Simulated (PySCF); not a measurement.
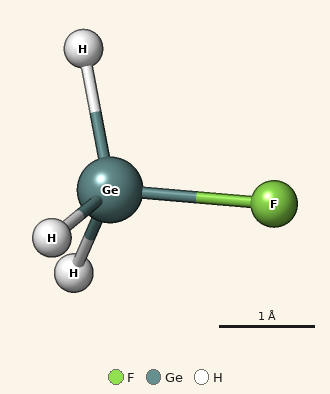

Figure 1. The structure (ball-and-stick view, seen at a tilt). Sticks mark near contacts.

# Localise calculation, with input and output: GeH3F

- system: GeH3F
- method: N12-SX/3-21G, RKS, dispersion D3(BJ), C-PCM solvent water (PySCF 2.14.0)

The geometry comes from this level: PBE0-D4/def2-TZVP.

**Log**
```
PySCF version 2.14.0

[INPUT] num. atoms = 5
[INPUT] num. electrons = 44
[INPUT] charge = 0
[INPUT] spin (= nelec alpha-beta = 2S) = 0
[INPUT] symmetry False subgroup None
[INPUT] Mole.unit = angstrom
[INPUT] Symbol           X                Y                Z      unit          X                Y                Z       unit  Magmom
[INPUT]  1 F     -1.046500000000   0.474300000000   1.162200000000 AA   -1.977598389357   0.896297100881   2.196239701970 Bohr   0.0
[INPUT]  2 Ge     0.068200000000  -0.041600000000  -0.072800000000 AA    0.128879321695  -0.078612606782  -0.137572061868 Bohr   0.0
[INPUT]  3 H      1.331000000000  -0.512000000000   0.658600000000 AA    2.515225471796  -0.967539775777   1.244573625639 Bohr   0.0
[INPUT]  4 H     -0.627800000000  -1.178000000000  -0.831200000000 AA   -1.186370061002  -2.226097374738  -1.570740354738 Bohr   0.0
[INPUT]  5 H      0.325100000000   1.183600000000  -0.958100000000 AA    0.614349963096   2.236679841035  -1.810546599946 Bohr   0.0

nuclear repulsion = 126.699029995995
number of shells = 21
number of NR pGTOs = 78
number of NR cGTOs = 37
basis = 3-21g
ecp = {}

******** <class 'pyscf.solvent._attach_solvent.PCMRKS'> ********
method = PCMRKS
initial guess = minao
damping factor = 0
level_shift factor = 0
DIIS = <class 'pyscf.scf.diis.CDIIS'>
diis_start_cycle = 1
diis_space = 8
diis_damp = 0
SCF conv_tol = 1e-09
SCF conv_tol_grad = None
SCF max_cycles = 50
direct_scf = True
direct_scf_tol = 1e-13
XC library pyscf.dft.libxc version 7.0.0
    S. Lehtola, C. Steigemann, M. J.T. Oliveira, and M. A.L. Marques.,  SoftwareX 7, 1–5 (2018)
XC functionals = n12-sx
    R. Peverati and D. G. Truhlar.,  Phys. Chem. Chem. Phys. 14, 16187 (2012)
    R. Peverati and D. G. Truhlar.,  Phys. Chem. Chem. Phys. 14, 16187 (2012)
radial grids:
    Treutler-Ahlrichs [JCP 102, 346 (1995); DOI:10.1063/1.469408] (M4) radial grids

becke partition: Becke, JCP 88, 2547 (1988); DOI:10.1063/1.454033
pruning grids: <function nwchem_prune>
grids dens level: 3
symmetrized grids: False
atomic radii adjust function: <function treutler_atomic_radii_adjust>
small_rho_cutoff = 0
******** <class 'pyscf.solvent.pcm.PCM'> (In testing) ********

WARN: PCM is an experimental feature. It is still in testing.
Features and APIs may be changed in the future.

lebedev_order = 29 (302 grids per sphere)
eps = 78.3553
frozen = False
Set gradient conv threshold to 3.16228e-05
Initial guess from minao.
tot grids = 64328
PCM E_diel = -0.00368954032793022
Solvent Energy = -0.00368954032793022
Calc dispersion correction with DFTD3.
Parameters: xc=n12-sx, version=d3bj, atm=False
init E= -2164.65432873995
  HOMO = -0.344780845362597  LUMO = -0.0259951213473606  gap/eV = 8.67460
PCM E_diel = -0.0106334066681386
Solvent Energy = -0.0106334066681386
cycle= 1 E= -2166.53574467896  delta_E= -1.88  |g|= 0.691  |ddm|= 1.72
  HOMO = -0.175350473076287  LUMO = 0.0358253462395375  gap/eV = 5.74639
PCM E_diel = -0.00167627793113683
Solvent Energy = -0.00167627793113683
cycle= 2 E= -2166.37084907474  delta_E= 0.165  |g|= 1.23  |ddm|= 1.64
  HOMO = -0.316338374318811  LUMO = 0.0151725258649122  gap/eV = 9.02087
PCM E_diel = -0.00496210819103855
Solvent Energy = -0.00496210819103855
cycle= 3 E= -2166.60493843362  delta_E= -0.234  |g|= 0.0402  |ddm|= 1.17
  HOMO = -0.312780507070033  LUMO = 0.0174374322565289  gap/eV = 8.98569
PCM E_diel = -0.00430506016037679
Solvent Energy = -0.00430506016037679
cycle= 4 E= -2166.60530474061  delta_E= -0.000366  |g|= 0.00666  |ddm|= 0.0592
  HOMO = -0.31307751562512  LUMO = 0.0174681074613532  gap/eV = 8.99460
PCM E_diel = -0.00436577213853191
Solvent Energy = -0.00436577213853191
cycle= 5 E= -2166.60531289665  delta_E= -8.16e-06  |g|= 0.000613  |ddm|= 0.00672
  HOMO = -0.313126907750933  LUMO = 0.0174970242871839  gap/eV = 8.99674
PCM E_diel = -0.0043686905248291
Solvent Energy = -0.0043686905248291
cycle= 6 E= -2166.60531297402  delta_E= -7.74e-08  |g|= 0.000114  |ddm|= 0.00081
  HOMO = -0.313152821071746  LUMO = 0.0174727266455306  gap/eV = 8.99678
PCM E_diel = -0.0043688281421018
Solvent Energy = -0.0043688281421018
cycle= 7 E= -2166.60531297906  delta_E= -5.04e-09  |g|= 1.21e-05  |ddm|= 0.000191
  HOMO = -0.313150661611054  LUMO = 0.0174739355259668  gap/eV = 8.99675
PCM E_diel = -0.00436872635856658
Solvent Energy = -0.00436872635856658
cycle= 8 E= -2166.60531297908  delta_E= -2.73e-11  |g|= 3.1e-07  |ddm|= 8.7e-06
  HOMO = -0.313150762644231  LUMO = 0.0174738899189135  gap/eV = 8.99676
PCM E_diel = -0.00436872869239414
Solvent Energy = -0.00436872869239414
Extra cycle  E= -2166.60531297908  delta_E= 1.82e-12  |g|= 3.56e-07  |ddm|= 5.17e-07
converged SCF energy = -2166.60531297908
E = -2166.6053129791 Eh

******** <class 'pyscf.lo.pipek.PipekMezey'> ********
conv_tol = 1e-06
conv_tol_grad = None
max_cycle = 100
max_stepsize = 0.05
max_iters = 20
kf_interval = 5
kf_trust_region = 5
ah_start_tol = 1000000000.0
ah_start_cycle = 1
ah_level_shift = 0
ah_conv_tol = 1e-12
ah_lindep = 1e-14
ah_max_cycle = 40
ah_trust_region = 3
init_guess = atomic
algorithm = ciah
pop_method = meta_lowdin
exponent = 2
Set conv_tol_grad to 0.000316228
Init f(x)= 9.681759423394  |g|= 0.90611
macro= 1  f(x)= 9.9341322990874  delta_f= 0.252373  |g|= 0.241246  4 KF 22 Hx
macro= 2  f(x)= 10.00386620416  delta_f= 0.0697339  |g|= 0.116061  4 KF 24 Hx
macro= 3  f(x)= 10.005597502055  delta_f= 0.0017313  |g|= 0.00923386  4 KF 24 Hx
macro= 4  f(x)= 10.00561271252  delta_f= 1.52105e-05  |g|= 0.0018716  3 KF 18 Hx
macro= 5  f(x)= 10.005613372311  delta_f= 6.59791e-07  |g|= 0.000242271  4 KF 20 Hx
macro X = 5  f(x)= 10.005613372311  |g|= 0.000242271  10 intor 19 KF 108 Hx
orbital  centre (A)  spread (bohr^2)
  1   -0.7565    0.3399    0.8410    1.8847
  2    0.0614   -0.0451   -0.0737    0.6595
  3    0.0667   -0.0411   -0.0715    0.5995
  4    0.0680   -0.0416   -0.0727    0.5912
  5    0.0721   -0.0364   -0.0683    0.6621
  6    0.0747   -0.0448   -0.0799    0.6510
  7    1.0254   -0.3979    0.4866    3.6737
  8   -1.2052    0.5515    1.3349    1.2888
  9   -1.0159    0.4557    1.1305    2.0101
 10   -1.0156    0.4609    1.1287    2.0101
 11    0.2605    0.8913   -0.7426    3.6742
 12   -0.4640   -0.9042   -0.6462    3.6738
```

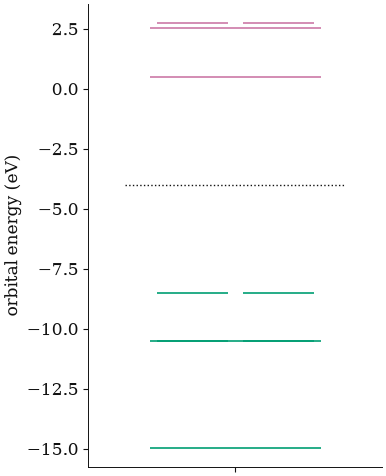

Figure 2. Orbital energies near the frontier; the dotted line parts filled from empty levels, and levels within 0.02 eV of each other stand side by side. Highest filled −8.52 eV, lowest empty 0.48 eV, 9.00 eV apart.

This output came from the following input.

**The input (calc.py)**
```python
import numpy
from pyscf import gto, dft, lo, solvent

mol = gto.M(
    atom='start.xyz',
    max_memory=1860,
    basis='3-21g',
    spin=0,
    verbose=4,
)

myscf = dft.RKS(mol)
myscf.xc = 'n12-sx'
myscf = myscf.PCM()
myscf.with_solvent.method = 'C-PCM'
myscf.with_solvent.eps = 78.3553  # water
myscf.disp = 'd3bj'
myscf.kernel()

e_tot = myscf.e_tot
print('E = %.10f Eh' % e_tot)
occ = myscf.mo_coeff[:, 10:mol.nelec[0]]
loc = lo.PM(mol, occ).kernel()
r1 = numpy.einsum('xij,ip,jp->px', mol.intor('int1e_r'), loc, loc)
spread = numpy.einsum('ij,ip,jp->p', mol.intor('int1e_r2'), loc, loc) - (r1 ** 2).sum(1)
centres = r1 * 0.529177
print('orbital  centre (A)  spread (bohr^2)')
for i, (c, s) in enumerate(zip(centres, spread), 1):
    print('%3d %9.4f %9.4f %9.4f %9.4f' % (i, *c, s))
```

**File start.xyz**
```
5

F     -1.046500     0.474300     1.162200
Ge     0.068200    -0.041600    -0.072800
H      1.331000    -0.512000     0.658600
H     -0.627800    -1.178000    -0.831200
H      0.325100     1.183600    -0.958100
```

Run as:
```bash
OMP_NUM_THREADS=1 python calc.py
```

**Summary**

- outcome: converged
- total energy: −2166.605313 hartree
- dispersion energy: −0.001464 hartree
- solvation energy: −0.004369 hartree
- basis functions: 37
- HOMO: −8.52 eV
- LUMO: 0.48 eV
- dipole moment: 2.37 D
- hardware: 1 thread of Arm Neoverse V1, 24 GiB of memory available, shared host
- wall time: 5.1 s
- peak memory: 0.26 GiB
